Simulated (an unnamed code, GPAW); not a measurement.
# WSO (model structure) sheet: optical absorption, part 2 of 2

Wanted: the polarisability per area and the absorbance of a WSO (model structure) sheet. The structure is a model built here, which may or may not match a known phase. The cell is first relaxed with the unnamed code.

GPAW 26.7.0; DFT, PBE, plane-wave PAW (GPAW data sets), scalar-relativistic, RPA, optical limit.

So far: The structure; Relaxation.

**3. Ground state**

First the ground state: is it a metal or has it a gap?

This step: DFT, PBE, plane-wave PAW (GPAW data sets), scalar-relativistic, ground state (GPAW 26.7.0).

The cell differs from the one that the last finished run ended in (c 29.460 → 19.125 Å).

gs.py reads:

```python
from ase import Atoms
from ase.dft.bandgap import bandgap
from gpaw import GPAW, PW, FermiDirac

atoms = Atoms(['W', 'S', 'O'],
              cell=[[3.005156519214, 0.000000003001, 0.000000000000],
                    [-1.502578262206, 2.602541886487, 0.000000000000],
                    [0.000000000000, 0.000000000000, 19.125000000000]],
              scaled_positions=[[0.000000000000, 0.000000000000, 0.512263274100],
                                [0.333333333333, 0.666666666667, 0.426780474600],
                                [0.333333333333, 0.666666666667, 0.573219525400]],
              pbc=[True, True, False])
atoms.calc = GPAW(mode=PW(500), xc='PBE', kpts={'size': (9, 9, 1), 'gamma': True},
                  occupations=FermiDirac(0.05), maxiter=150, txt='gs.txt')
print('energy (eV)', atoms.get_potential_energy())
print('Fermi level (eV)', atoms.calc.get_fermi_level())
print('valence electrons', atoms.calc.get_number_of_electrons())
print('gap (eV)', bandgap(atoms.calc, output=None)[0])
print('direct gap (eV)', bandgap(atoms.calc, direct=True, output=None)[0])
atoms.calc.write('gs.gpw')
```

On the command line:

```bash
> OMP_NUM_THREADS=1 python gs.py
```

Numbers of over 12 decimals in the logs are rounded to 6 here.

Output:

```text
__  _  _
 | _ |_)|_||  |
 |__||  | ||/\| - 26.7.0

Versions:
  Python: 3.12.14
  ASE:    3.29.0
  Numpy:  2.5.5
  Scipy:  1.18.1
  Libxc:  7.0.0

Input parameters:
  mode=PW(ecut=500.0),
  kpts=MonkhorstPack(size=(9, 9, 1), gamma=True),
  maxiter=150,
  occupations=Occupations(name='fermi-dirac', width=0.05, fixmagmom=False),
  xc=XC(name='PBE')

Diagonalizing LCAO Hamiltonian
Converting LCAO to pw mode

         O

       W
         S

Atoms  # Å, Bohr magnetons
|   | symbol |         x |        y |         z |    initial magnetic moments |
| 0 |      W |  0.000000 | 0.000000 |  9.797035 | ( 0.0000,  0.0000,  0.0000) |
| 1 |      S | -0.000000 | 1.735028 |  8.162177 | ( 0.0000,  0.0000,  0.0000) |
| 2 |      O | -0.000000 | 1.735028 | 10.962823 | ( 0.0000,  0.0000,  0.0000) |

Unit cell  # Å
| periodic |         x |        y |         z |   lengths |     angles |
|      yes |  3.005157 | 0.000000 |  0.000000 |  3.005157 |  90.000000 |
|      yes | -1.502578 | 2.602542 |  0.000000 |  3.005157 |  90.000000 |
|       no |  0.000000 | 0.000000 | 19.125000 | 19.125000 | 120.000000 |

Number of symmetries: 6
Symmetry operations  # r_c * U_cc + t_c -> r_c
|   | kind |            matrix            |
| 0 |  σ   |  1, 1, 0,  0,-1, 0,  0, 0, 1 |
| 1 |  E   |  1, 0, 0,  0, 1, 0,  0, 0, 1 |
| 2 |  C3  |  0, 1, 0, -1,-1, 0,  0, 0, 1 |
| 3 |  σ   |  0,-1, 0, -1, 0, 0,  0, 0, 1 |
| 4 |  σ   | -1, 0, 0,  1, 1, 0,  0, 0, 1 |
| 5 |  C3  | -1,-1, 0,  1, 0, 0,  0, 0, 1 |

BZ-sampling:
  Number of BZ points: 81
  Number of IBZ points: 12

  Monkhorst-Pack size: [9, 9, 1]
  Monkhorst-Pack shift: [0, 0, 0]

K-points  # in reciprocal-cell coordinates
|     |                                coordinates |     weight |
|   0 | (  0.00000000,   0.00000000,   0.00000000) | 0.01234568 |
|   1 | (  0.11111111,   0.00000000,   0.00000000) | 0.07407407 |
|   2 | (  0.22222222,  -0.11111111,   0.00000000) | 0.07407407 |
|   3 | (  0.22222222,   0.00000000,   0.00000000) | 0.07407407 |
|   4 | (  0.33333333,  -0.11111111,   0.00000000) | 0.14814815 |
|   5 | (  0.33333333,   0.00000000,   0.00000000) | 0.07407407 |
|   6 | (  0.33333333,   0.33333333,   0.00000000) | 0.02469136 |
|   7 | (  0.44444444,  -0.22222222,   0.00000000) | 0.07407407 |
|   8 | (  0.44444444,  -0.11111111,   0.00000000) | 0.14814815 |
|   9 | (  0.44444444,   0.00000000,   0.00000000) | 0.07407407 |
| ... |                                            |            |
|  11 | (  0.44444444,   0.44444444,   0.00000000) | 0.07407407 |

Plane wave coefficients: 3861
Cutoff: 500.0 eV

Spin-components: 1 (collinear spins)
Bands:           20
Projectors:      16
Spin-degeneracy: 2
Datatype:        complex128

Parallelization:
  kpt:    1
  domain: 1
  band:   1

Density:
  Valence electrons: 26.0
  Components: 1
  Grid points: [ 16  16 100]
  Charge: 0.0  # |e|

Potential:
  Grid points: [ 16  16 100]

species:
  W:
    name:    Tungsten
    id:
    Z:       74.0
    valence: 14
    core:    60
    charge:  0.0  # [|e|]
    compensation charges:
      type: gauss
      rc: 0.40  # [Å]
      lmax: 2
    cutoffs:
      filter: 2.36  # [Å]
      core: 3.02  # [Å]
    projectors
    | kind |    occ | energy [eV] | rcut [Å] |
    |   5s |  2.000 |     -78.830 |    1.344 |
    |   6s |  2.000 |      -5.697 |    1.344 |
    |   5p |  6.000 |     -43.233 |    1.355 |
    |   6p |  0.000 |      -1.367 |    1.355 |
    |   5d |  4.000 |      -4.494 |    1.228 |
    |    d |        |      22.717 |    1.228 |

    Using partial waves for W as LCAO basis

  S:
    name:    Sulfur
    id:
    Z:       16.0
    valence: 6
    core:    10
    charge:  0.0  # [|e|]
    compensation charges:
      type: gauss
      rc: 0.24  # [Å]
      lmax: 2
    cutoffs:
      filter: 1.77  # [Å]
      core: 1.66  # [Å]
    projectors
    | kind |    occ | energy [eV] | rcut [Å] |
    |   3s |  2.000 |     -17.254 |    0.974 |
    |   3p |  4.000 |      -7.008 |    0.979 |
    |    s |        |       9.957 |    0.974 |
    |    p |        |      20.203 |    0.979 |
    |    d |        |       0.000 |    0.900 |

    Using partial waves for S as LCAO basis

  O:
    name:    Oxygen
    id:
    Z:       8.0
    valence: 6
    core:    2
    charge:  0.0  # [|e|]
    compensation charges:
      type: gauss
      rc: 0.21  # [Å]
      lmax: 2
    cutoffs:
      filter: 1.17  # [Å]
      core: 0.83  # [Å]
    projectors
    | kind |    occ | energy [eV] | rcut [Å] |
    |   2s |  2.000 |     -23.961 |    0.688 |
    |   2p |  4.000 |      -9.029 |    0.598 |
    |    s |        |       3.251 |    0.688 |
    |    p |        |      18.182 |    0.598 |
    |    d |        |       0.000 |    0.619 |

    Using partial waves for O as LCAO basis

Reference energy: -451670.143854  # eV

eigensolver:
  PPCG
  Converge bands: occupied
  niter=2

density mixing:
  MSR1-Mixer
  Pratt-step length: 0.05
  Maximum mixing coefficient: 0.75
  Old densities: 10
  SVD Regularization: 0.005
  Good broyden scale: 1.0
  Trust region scale: 1.0
  Backstep threshold: 4.0
  History deletion threshold: 6.0
  Fourier metric: weight=20.0, sigma=0.015

occupation numbers:
  Fermi-Dirac:
    width: 0.0500  # eV

poisson solver:
  ecut: 4000.0  # eV

xc functional:
  name: PBE with 2 nearest neighbor stencil

convergence criteria:
- Maximum [total energy] change in last 3 cyles: 0.0005 eV / valence electron
- Maximum integral of absolute [dens]ity change: 0.0001 electrons / valence electron
- Maximum integral of absolute [eigenst]ate change: 4e-08 eV^2 / valence electron
maximum number of iterations: 150

SCF iterations
|iter     |      energy | eigst |  dens |
|iter:   1||  -25.797229 | +0.15 |       |
|iter:   2||  -25.311474 | -1.51 | -1.01 |
|iter:   3||  -24.331679 | -1.07 | -1.07 |
|iter:   4||  -24.357667 | -1.93 | -1.52 |
|iter:   5||  -24.335442 | -2.06 | -1.65 |
|iter:   6||  -24.307040 | -2.58 | -1.80 |
|iter:   7||  -24.305992 | -3.45 | -2.33 |
|iter:   8||  -24.306012c| -4.36 | -3.04 |
|iter:   9||  -24.306014c| -4.83 | -3.58 |
|iter:  10||  -24.306014c| -5.31 | -4.18c|
|iter:  11||  -24.306015c| -5.71 | -4.87c|
|iter:  12||  -24.306015c| -6.15 | -5.41c|
|iter:  13||  -24.306015c| -6.56 | -6.00c|
|iter:  14||  -24.306015c| -7.02 | -6.35c|
|iter:  15||  -24.306015c| -7.43c| -6.70c|

Converged in 15 steps
Energy contributions relative to reference atoms: (reference = -451670.143854)

Energy contributions:
  Kinetic:          14.221289
  Coulomb:         -17.106212
  Zero:              0.133794
  External:          0.000000
  Xc:              -21.554884
  Entropy:          -0.000000
  Spinorbit:         0.000000
  ----------------------------
  Free energy:     -24.306015
  Extrapolated:    -24.306015

dipole moment: (-7.845454, -8.401592, -0.090423)  # |e|*Ang

Fermi level: -0.657
Eigenvalues  # (at kpt = [0.000, 0.000, 0.000])
| band index |      eig [eV] | occ [0-2] |
|          0 |       -76.142 |     2.000 |
|        ... |               |           |
|          5 |       -16.498 |     2.000 |
|          6 |        -8.798 |     2.000 |
|          7 |        -6.587 |     2.000 |
|          8 |        -6.587 |     2.000 |
|          9 |        -4.888 |     2.000 |
|         10 |        -3.626 |     2.000 |
|         11 |        -3.626 |     2.000 |
|         12 |        -1.413 |     2.000 |
|         13 |         0.914 |     0.000 |
|         14 |         0.914 |     0.000 |
|         15 |         1.459 |     0.000 |
|         16 |         1.459 |     0.000 |
|         17 |         2.339 |     0.000 |
|         18 |         3.354 |     0.000 |
|         19 |         4.268 |     0.000 |

Gap: 1.546 eV
Transition (v -> c):
  (s=0, k=0, n=12, [0.00, 0.00, 0.00]) -> (s=0, k=6, n=13, [0.33, 0.33, 0.00])
Direct/indirect transitions are different
Direct gap: 2.327 eV
Transition at: (s=0, k=0, n=12, [0.00, 0.00, 0.00])
vacuum-level: 4.185  # V

--- standard output ---
energy (eV) -24.306015
Fermi level (eV) -0.656967
valence electrons 26.0
gap (eV) 1.546276
direct gap (eV) 2.327261
```

Read-outs, printed or worked out from the files:

* energy: -24.31 eV
* Fermi energy: -0.6570 eV
* gap on the k-mesh: 1.546 eV
* direct gap on the mesh: 2.327 eV
* electrons: 26

There is a gap, 1.55 eV on this mesh (points off the mesh can give less), so no carriers' term is needed.

**4. Bands for the response**

At the fixed density, many empty bands are solved on the mesh of the response, since the spectrum sums over them.

This step: DFT, PBE, plane-wave PAW (GPAW data sets), scalar-relativistic, bands at fixed density (GPAW 26.7.0).

nscf.py reads:

```python
from ase.dft.bandgap import bandgap
from gpaw import GPAW, FermiDirac

calc = GPAW('gs.gpw').fixed_density(kpts={'size': (24, 24, 1), 'gamma': True}, nbands=50, convergence={'bands': 44},
                                    occupations=FermiDirac(0.001), txt='nscf.txt')
print('gap (eV)', bandgap(calc, output=None)[0])
print('direct gap (eV)', bandgap(calc, direct=True, output=None)[0])
print('top band over the Fermi level (eV)', min(calc.get_eigenvalues(kpt=k)[43] for k in range(len(calc.get_ibz_k_points()))) - calc.get_fermi_level())
calc.write('full.gpw', mode='all')
```

On the command line:

```bash
> OMP_NUM_THREADS=1 python nscf.py
```

Output:

```text
Diagonalizing LCAO Hamiltonian
Converting LCAO to pw mode
convergence criteria:
- Maximum integral of absolute [eigenst]ate change: 4e-08 eV^2 / valence electron
maximum number of iterations: 150

SCF iterations
|iter     |      energy | eigst |  dens |
|iter:   1||             | +3.40 |       |
|iter:   2||             | +1.97 |       |
|iter:   3||             | +0.95 |       |
|iter:   4||             | -0.11 |       |
|iter:   5||             | -1.11 |       |
|iter:   6||             | -1.97 |       |
|iter:   7||             | -2.73 |       |
|iter:   8||             | -3.37 |       |
|iter:   9||             | -3.96 |       |
|iter:  10||             | -4.48 |       |
|iter:  11||             | -4.99 |       |
|iter:  12||             | -5.49 |       |
|iter:  13||             | -5.92 |       |
|iter:  14||             | -6.45 |       |
|iter:  15||             | -6.99 |       |
|iter:  16||             | -7.47c|       |
SCF steps: 16
  __  _  _
 | _ |_)|_||  |
 |__||  | ||/\| - 26.7.0

Versions:
  Python: 3.12.14
  ASE:    3.29.0
  Numpy:  2.5.5
  Scipy:  1.18.1
  Libxc:  7.0.0

Input parameters:
  mode=PW(ecut=500.0),
  convergence={'bands': 44},
  gpts=array([ 16,  16, 100]),
  kpts=MonkhorstPack(size=(24, 24, 1), gamma=True),
  maxiter=150,
  nbands=50,
  occupations=Occupations(name='fermi-dirac', width=0.001, fixmagmom=False),
  parallel={},
  xc=XC(name='PBE')

--- standard output ---
gap (eV) 1.546276
direct gap (eV) 2.319972
top band over the Fermi level (eV) 18.045030
```

This step gave:

```
direct gap on the mesh : 2.320 eV
```

**5. Dielectric function, RPA**

Local fields let the induced charge screen the field inside the cell, which as a rule lowers ε, most along directions where the density is uneven.

This step: DFT, PBE, plane-wave PAW (GPAW data sets), scalar-relativistic, RPA, optical limit (GPAW 26.7.0).

df.py reads:

```python
from gpaw.response.df import DielectricFunction

df = DielectricFunction('full.gpw', frequencies={'type': 'nonlinear', 'domega0': 0.03, 'omega2': 8},
                        ecut=50,
                        eta=0.2,
                        nbands=44,
                        truncation='2D',
                        txt='df.txt')
for direction in ['x', 'z']:
    df.get_polarizability(xc='RPA', direction=direction, filename=f'df_{direction}.csv')
```

On the command line:

```bash
> OMP_NUM_THREADS=1 python df.py
```

Output:

```text
Using integrator: PointIntegrator
NonLinearFrequencyDescriptor(from 0.000 to 101.651 eV, 542 points)
Nonperiodic BCs:  [False False  True]
Using integrator: PointIntegrator
NonLinearFrequencyDescriptor(from 0.000 to 101.651 eV, 542 points)
Nonperiodic BCs:  [False False  True]

Calculating chi0 body with:
    Ground state adapter containing:
    Number of spins: 1
    Number of kpoints: 576
    Number of irreducible kpoints: 61
    Number of completely occupied states: 13
    Number of partially occupied states: 13

    Linear response parametrization:
    q_c: [0.0, 0.0, 0.0]
    Number of frequency points: 542
    Planewave cutoff: 50.0
    Number of bands: 44
    Number of planewaves: 125
    Broadening (eta): 0.2

Integrating chi0 body.

Symmetries of q_c:
    Direct symmetries (Uq -> q): 6
    Indirect symmetries (TUq -> q): 6
In total 12 allowed symmetries.

61 groups of equivalent kpoints. 89.409722% reduction.

Integral kind: spectral function

Calculating chi0 optical extensions with:
    Ground state adapter containing:
    Number of spins: 1
    Number of kpoints: 576
    Number of irreducible kpoints: 61
    Number of completely occupied states: 13
    Number of partially occupied states: 13

    Linear response parametrization:
    Number of frequency points: 542
    Planewave cutoff: 50.0
    Number of bands: 44
    Number of planewaves: 125
    Broadening (eta): 0.2
Integrating chi0 head and wings.

Symmetries of q_c:
    Direct symmetries (Uq -> q): 6
    Indirect symmetries (TUq -> q): 6
In total 12 allowed symmetries.

61 groups of equivalent kpoints. 89.409722% reduction.

Integral kind: spectral function wings
```

Numbers from this step:

```
static polarisability along x : 4.490 Å
strongest absorbance peak     : 4.983 eV
peak absorbance               : 17.42 %
```

The absorbance of the free sheet, E ∥ x has structure finer than the step of the table below, so its rows give means over 1 eV, whole bins alone (the curve runs from 0 to 17.9 eV). Peaks (eV: height): 5.0: 17.4, 8.5: 12.9.

Values under the direct gap are tails of Lorentzian lines. Table of absorbance of the free sheet, E ∥ x by photon energy; means over each step:

```csv
photon energy (eV),"absorbance of the free sheet, E ∥ x (%)"
1,0.105
2,1.57
3,8.65
4,10.9
5,15.0
6,12.6
7,10.5
8,11.9
9,11.2
10,8.71
11,8.06
12,8.01
13,6.06
14,5.77
15,5.25
16,5.47
17,4.90
```

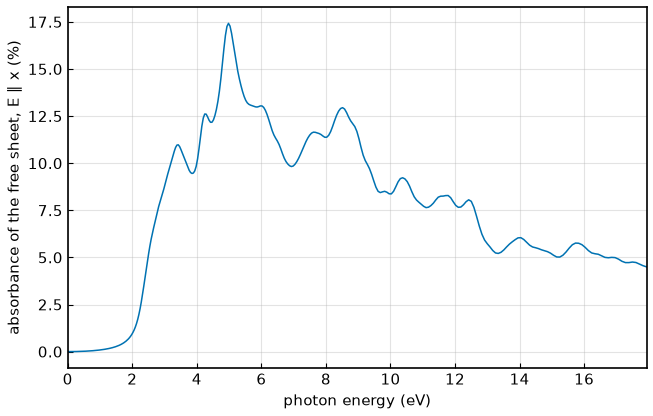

Absorbance of the free sheet, E ∥ x against photon energy.

The Im polarisability per area has structure finer than the step of the table below, so its rows give means over 1 eV, whole bins alone (the curve runs from 0 to 17.9 eV). Peaks (eV: height): E ∥ x 3.4: 5.74, 5.0: 6.73.

Values under the direct gap are tails of Lorentzian lines. Table of Im polarisability per area by photon energy; means over each step:

```csv
photon energy (eV),E ∥ x (Å),E ∥ z (Å)
1,0.148,4.1e-4
2,1.15,0.00105
3,4.94,0.00265
4,4.83,0.00734
5,5.61,0.0201
6,3.82,0.0205
7,2.63,0.0252
8,2.65,0.0426
9,2.23,0.0535
10,1.50,0.0736
11,1.26,0.0690
12,1.14,0.0860
13,0.785,0.124
14,0.688,0.129
15,0.581,0.131
16,0.570,0.159
17,0.477,0.169
```

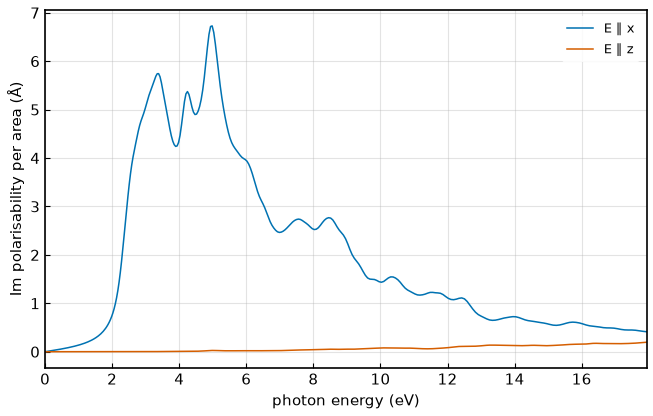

Im polarisability per area against photon energy.

Table of Re polarisability per area by photon energy:

```csv
photon energy (eV),E ∥ x (Å),E ∥ z (Å)
0,4.49,0.307
2,6.31,0.311
4,3.24,0.326
6,-0.681,0.332
8,-0.568,0.359
10,-0.962,0.367
12,-0.937,0.403
14,-0.712,0.377
16,-0.620,0.412
```

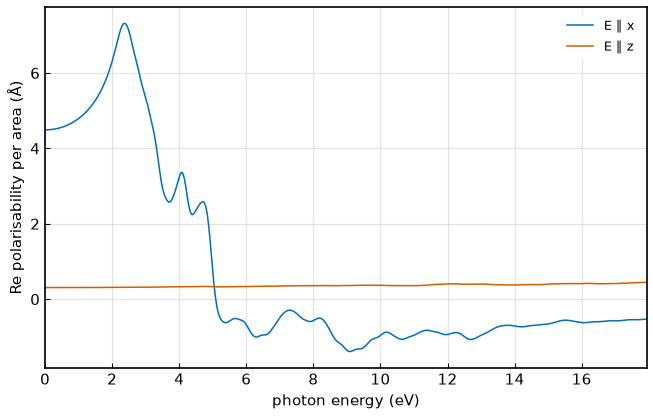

Re polarisability per area against photon energy.

**6. What came out**

```json
{
  "static polarisability along x": "4.49 Å",
  "strongest absorbance peak": "4.98 eV",
  "peak absorbance": "17.4 %"
}
```

At this level (PBE, RPA) the WSO sheet has a static in-plane polarisability of 4.49 Å and absorbs 2.3 % of green light at normal incidence. In the base run the highest peak of the absorbance is 17.4 % of normally incident light, at 4.98 eV (E ∥ x, up to 18 eV). On the mesh the gap is 1.55 eV and the least direct gap 2.32 eV, so on this mesh the band edges lie at different points. Excitons and phonon-assisted transitions are missing; PBE gaps are as a rule too small, which pulls the onset down and the polarisability up. Spin-orbit coupling is left out although heavy atoms are present. The sum runs over mesh points, so small or evenly spaced maxima can still be ripples of the mesh. The curves end at 18 eV, about where the summed bands run out. GPAW gives the polarisability directly, with the Coulomb interaction cut off across the sheet. In this version of GPAW the matrix elements of the optical limit are incomplete, which can lower ε − 1 by up to a tenth where first-row anions or d states rule, and shift it by more in d metals.

[Machine, clock and banner lines and Python warnings are left out of the logs.]

[Logs are printed without paths, hosts, clocks, repeated set-up lines and the standing remarks that a program may print on its own settings, such as how far it seeks lower states.]

[Hosts, paths, dates, database ids (printed as entryN), source tags and the programs' standing remarks are cut or masked in the printed files.]
